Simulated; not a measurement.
# S2F2: single points with varied inputs, part 2 of 2

Gaussian basis; the settings change from run to run.

**7. B2PLYP/aug-pcseg-2**

Options: charge +1, multiplicity 2, atoms shaken by 0.15 Å, finite nuclei, the search for lower states set to light.

in.yaml reads:

```yaml
crystal:
  periodic: [false, false, false]
  atoms:
    - {symbol: F, position_ang: [0.470638, 0.577629, 1.230027]}
    - {symbol: S, position_ang: [-0.514963, -0.060591, 0.393163]}
    - {symbol: F, position_ang: [0.161148, -1.408698, -0.573998]}
    - {symbol: S, position_ang: [-0.389370, 1.272782, -1.161960]}
basis:
  gaussian: {orbitals: aug-pcseg-2, nuclear_model: gaussian}
total_charge: 1
magnetization: {spin_polarized: true, initial_magnetization: 1}
hamiltonian: {xc: {name: B2PLYP}}
scf: {lower_state_search: light}
output: {forces: true}
```

Started as:

```
> dft run in.yaml --threads 4 --pin off --events-out ev --progress --plain --max-ram 10444MiB
```

The log of the run:

```text
Functional definition: B2PLYP
  name "B2PLYP"
  cite "Grimme, J. Chem. Phys. 124, 034108 (2006) doi:10.1063/1.2148954"
  cite "Becke, Phys. Rev. A 38, 3098 (1988) doi:10.1103/PhysRevA.38.3098"
  cite "Lee, Yang & Parr, Phys. Rev. B 37, 785 (1988) doi:10.1103/PhysRevB.37.785"
  parameter a = 0.53
  parameter c = 0.27
  exchange = (1 - a)*b88_x + a*exact_x
  correlation = (1 - c)*lyp_c + c*(mp2_os + mp2_ss)
1282 factors; integrals over basis functions are off by at most 5.0e-4 eV
mean field evaluation 1: about -27069.1187 eV, gradient 5.2e1 eV
mean field evaluation 2: about -27069.2821 eV, gradient 5.2e1 eV
mean field evaluation 4: about -27076.3379 eV, gradient 2.3e1 eV
mean field evaluation 8: about -27078.4548 eV, gradient 8.2e-1 eV
mean field evaluation 16: about -27078.4684 eV, gradient 6.2e-2 eV
mean field evaluation 32: about -27078.3340 eV, gradient 4.0e0 eV
mean field evaluation 64: about -27048.6664 eV, gradient 4.9e1 eV
mean field evaluation 96: about -27078.4797 eV, gradient 1.4e-1 eV
mean field -27078.48023841 eV, -995.1157943085 hartree, gradient 2.9e-6 eV, S^2 0.758218; 4 other end points of the search recorded, 0 dependent functions left out
12 core orbitals not correlated: weight in the atoms' cores, before any rotation towards them, 1.000 or more for the frozen orbitals, at most 0.000 for the correlated occupied ones
reference -27078.48038990 eV, -995.1157998756 hartree; 13, 12 occupied and 167, 168 virtual orbitals, 1282 factors
second order -27.18940034 eV of doubles, -0.00000000 eV of singles
the calculation of the forces begins
Total energy: -27085.82152799 eV, -995.3855817244 hartree
Atom 0 at     0.470638     0.577629     1.230027 Å, force     3.719955     1.607134     3.086022 eV/Å
Atom 1 at    -0.514963    -0.060591     0.393163 Å, force    -2.374477    -3.935087    -5.610644 eV/Å
Atom 2 at     0.161148    -1.408698    -0.573998 Å, force    -1.033070     2.677329     2.251353 eV/Å
Atom 3 at    -0.389370     1.272782    -1.161960 Å, force    -0.312407    -0.349376     0.273270 eV/Å
Dipole moment:    -0.262192     0.406428     0.090070 e Å
```

Wall time 37 s (4 threads of Arm Neoverse V1, shared host); peak memory 1 GiB.

Largest force 7.253 eV/Å, ⟨S²⟩ 0.758.

**8. PBE0/ANO-RCC-VTZP**

Set apart from the defaults: charge +1, multiplicity 2, density fitting with def2-universal-jkfit, relativity set to none.

in.yaml reads:

```yaml
crystal:
  periodic: [false, false, false]
  atoms:
    - {symbol: F, position_ang: [0.735138, 0.336374, 1.198850]}
    - {symbol: S, position_ang: [-0.481009, -0.090007, 0.240681]}
    - {symbol: F, position_ang: [0.313809, -1.382255, -0.285877]}
    - {symbol: S, position_ang: [-0.567950, 1.135877, -1.153655]}
basis:
  gaussian: {orbitals: ANO-RCC-VTZP, fitting: {mean_field: def2-universal-jkfit}}
total_charge: 1
magnetization: {spin_polarized: true, initial_magnetization: 1}
hamiltonian: {xc: {name: PBE0}, pseudopotentials: {relativity: none}}
output: {forces: true}
```

The command is unchanged.

The log of the run:

```text
Functional definition: PBE0
  name "PBE0"
  cite "Adamo & Barone, J. Chem. Phys. 110, 6158 (1999) doi:10.1063/1.478522"
  cite "Perdew, Burke & Ernzerhof, Phys. Rev. Lett. 77, 3865 (1996) doi:10.1103/PhysRevLett.77.3865"
  parent pbe
  parameter a = 0.25
  parameter kappa = 0.804
  parameter beta = 0.06672455060314922
  exchange = (1 - a)*pbe_x(kappa = kappa, mu = beta*pi^2/3) + a*exact_x
  correlation = pbe_c(beta = beta)
410 factors; integrals over basis functions are off by at most 4.0e-1 eV
mean field evaluation 1: about -27059.1048 eV, gradient 5.6e1 eV
mean field evaluation 2: about -26984.9491 eV, gradient 1.5e2 eV
mean field evaluation 4: about -27068.5592 eV, gradient 7.5e0 eV
mean field evaluation 8: about -27068.8801 eV, gradient 1.8e-1 eV
mean field evaluation 16: about -27068.8808 eV, gradient 6.9e-4 eV
mean field -27068.88079229 eV, -994.7630211703 hartree, gradient 3.6e-5 eV, S^2 0.759171; 1 other end points of the search recorded, 0 dependent functions left out
the calculation of the forces begins
reference -27068.88082664 eV, -994.7630224328 hartree; 25, 24 occupied and 103, 104 virtual orbitals, 410 factors
WARN: the results are in doubt because the basis set is contracted for relativity, which is off
Total energy: -27068.88082664 eV, -994.7630224328 hartree
Atom 0 at     0.735138     0.336374     1.198850 Å, force    -1.460422    -0.270387    -0.812739 eV/Å
Atom 1 at    -0.481009    -0.090007     0.240681 Å, force     2.790767    -2.226715     1.785557 eV/Å
Atom 2 at     0.313809    -1.382255    -0.285877 Å, force    -1.099281     1.202733     0.459893 eV/Å
Atom 3 at    -0.567950     1.135877    -1.153655 Å, force    -0.231064     1.294369    -1.432712 eV/Å
Dipole moment:    -0.398057     0.351122    -0.293478 e Å
In doubt: the basis set is contracted for relativity, which is off
```

Run time: 3 s. Hardware: 4 threads of Arm Neoverse V1, shared host.

Largest force 3.992 eV/Å, ⟨S²⟩ 0.759. The log holds a warning on this run.

**9. revPBE/6-31G**

Options: the search for lower states set to full.

in.yaml reads:

```yaml
crystal:
  periodic: [false, false, false]
  atoms:
    - {symbol: F, position_ang: [0.735138, 0.336374, 1.198850]}
    - {symbol: S, position_ang: [-0.481009, -0.090007, 0.240681]}
    - {symbol: F, position_ang: [0.313809, -1.382255, -0.285877]}
    - {symbol: S, position_ang: [-0.567950, 1.135877, -1.153655]}
basis:
  gaussian: {orbitals: 6-31G}
hamiltonian: {xc: {name: revPBE}}
scf: {lower_state_search: full}
```

The command is unchanged.

The log of the run:

```text
Functional definition: revPBE
  name "revPBE"
  cite "Zhang & Yang, Phys. Rev. Lett. 80, 890 (1998) doi:10.1103/PhysRevLett.80.890"
  cite "Perdew, Burke & Ernzerhof, Phys. Rev. Lett. 77, 3865 (1996) doi:10.1103/PhysRevLett.77.3865"
  parameter kappa = 1.245
  parameter beta = 0.06672455060314922
  exchange = pbe_x(kappa = kappa, mu = beta*pi^2/3)
  correlation = pbe_c(beta = beta)
443 factors; integrals over basis functions are off by at most 9.6e-5 eV
mean field evaluation 1: about -27086.5109 eV, gradient 4.4e1 eV
mean field evaluation 2: about -27086.5089 eV, gradient 4.4e1 eV
mean field evaluation 4: about -27086.1465 eV, gradient 4.8e1 eV
mean field evaluation 8: about -27091.3382 eV, gradient 5.0e-1 eV
mean field evaluation 16: about -27091.3391 eV, gradient 8.5e-5 eV
mean field -27091.33911798 eV, -995.5883494165 hartree, gradient 5.0e-5 eV, S^2 0.000000; 0 other end points of the search recorded, 0 dependent functions left out
reference -27091.33914667 eV, -995.5883504709 hartree; 25, 25 occupied and 19, 19 virtual orbitals, 443 factors
Total energy: -27091.33914667 eV, -995.5883504709 hartree
```

Wall time 0.35 s (4 threads of Arm Neoverse V1, shared host).

**10. B3LYP5/aug-cc-pVDZ**

This run has unrestricted orbitals, finite nuclei.

in.yaml, as its differences from that of step 9:

```diff
@@ -8,4 +8,5 @@
 basis:
-  gaussian: {orbitals: 6-31G}
-hamiltonian: {xc: {name: revPBE}}
-scf: {lower_state_search: full}
+  gaussian: {orbitals: aug-cc-pVDZ, nuclear_model: gaussian}
+magnetization: {spin_polarized: true, initial_magnetization: 0}
+hamiltonian: {xc: {name: B3LYP5}}
+output: {forces: true}
```

Launched as before.

The log of the run:

```text
Functional definition: B3LYP5
  name "B3LYP5"
  cite "Stephens, Devlin, Chabalowski & Frisch, J. Phys. Chem. 98, 11623 (1994) doi:10.1021/j100096a001"
  cite "Becke, Phys. Rev. A 38, 3098 (1988) doi:10.1103/PhysRevA.38.3098"
  cite "Lee, Yang & Parr, Phys. Rev. B 37, 785 (1988) doi:10.1103/PhysRevB.37.785"
  cite "Vosko, Wilk & Nusair, Can. J. Phys. 58, 1200 (1980) doi:10.1139/p80-159"
  parameter a0 = 0.2
  parameter ax = 0.72
  parameter ac = 0.81
  exchange = (1 - a0 - ax)*slater_x + ax*b88_x + a0*exact_x
  correlation = (1 - ac)*vwn5_c + ac*lyp_c
978 factors; integrals over basis functions are off by at most 8.1e-4 eV
mean field evaluation 1: about -27096.2842 eV, gradient 3.1e1 eV
mean field evaluation 2: about -27088.7154 eV, gradient 5.5e1 eV
mean field evaluation 4: about -27099.5183 eV, gradient 2.9e0 eV
mean field evaluation 8: about -27099.6315 eV, gradient 1.0e-1 eV
mean field evaluation 16: about -27099.6315 eV, gradient 1.7e-5 eV
mean field -27099.63154079 eV, -995.8930903342 hartree, gradient 1.7e-5 eV, S^2 0.000000; 0 other end points of the search recorded, 0 dependent functions left out
the calculation of the forces begins
reference -27099.63178244 eV, -995.8930992146 hartree; 25, 25 occupied and 75, 75 virtual orbitals, 978 factors
Total energy: -27099.63178244 eV, -995.8930992146 hartree
Atom 0 at     0.735138     0.336374     1.198850 Å, force     1.659229     0.598997     1.348971 eV/Å
Atom 1 at    -0.481009    -0.090007     0.240681 Å, force    -2.623845     0.075990     0.656621 eV/Å
Atom 2 at     0.313809    -1.382255    -0.285877 Å, force     1.069928    -1.804800    -0.727675 eV/Å
Atom 3 at    -0.567950     1.135877    -1.153655 Å, force    -0.105312     1.129813    -1.277917 eV/Å
Dipole moment:    -0.211664    -0.001527     0.061832 e Å
```

Run time: 2 s. Hardware: 4 threads of Arm Neoverse V1, shared host.

Largest force 2.706 eV/Å, dipole 1.06 D, ⟨S²⟩ 0.000.

**11. The runs in one table**

```csv
level,charge,multiplicity,geometry,functions,energy (eV),time
wPBEh/cc-pVTZ,1,2,relaxed,128,-27084.987,3.7 s
PBE/def2-mTZVP,0,3,relaxed,82,-27088.062,4.8 s
revPBE/ANO-RCC-VTZP,0,1,shaken,128,-27166.572,1.4 s
PBE/6-31G,0,1,relaxed,44,-27083.021,0.45 s
PBE-QIDH/cc-pVTZ-DK,0,1,relaxed,128,-27152.288,3.9 s
B2PLYP/aug-pcseg-2,1,2,shaken,192,-27085.822,37 s
PBE0/ANO-RCC-VTZP,1,2,relaxed,128,-27068.881,3 s
revPBE/6-31G,0,1,relaxed,44,-27091.339,0.35 s
B3LYP5/aug-cc-pVDZ,0,1,relaxed,100,-27099.632,2 s
```

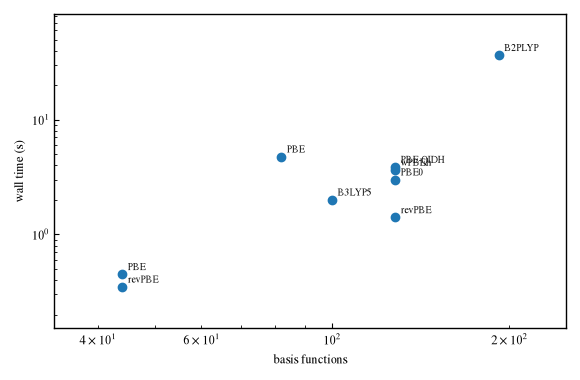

Wall time against the number of basis functions (shared host).

**12. What came out**

The summary covers parts 1 to 2.

| quantity | value |
| --- | --- |
| runs | 9 |
| quickest | revPBE/6-31G, 0.35 s |
| slowest | B2PLYP/aug-pcseg-2, 37 s |
| spread of total energies, same state and geometry | 69.3 eV |
| dipole, same state and geometry | 1.05 to 1.42 D |

Run time spans a factor of 104, from revPBE/6-31G to B2PLYP/aug-pcseg-2. The jobs differ in tasks and options as well as level. The totals spread over 69 eV; they can't be compared across methods or bases. Some of these runs are scalar-relativistic and others not, which shifts the totals of all-electron atoms past neon by eV; core potentials, where a basis has them, take the core out of the total altogether. At the PBE0-D4/def2-TZVP geometry and in the same state, runs without warnings or point charges leave forces up to 8.27 eV/Å (PBE/6-31G). At that geometry and state the dipole changes by 35 % between the lowest and highest value.
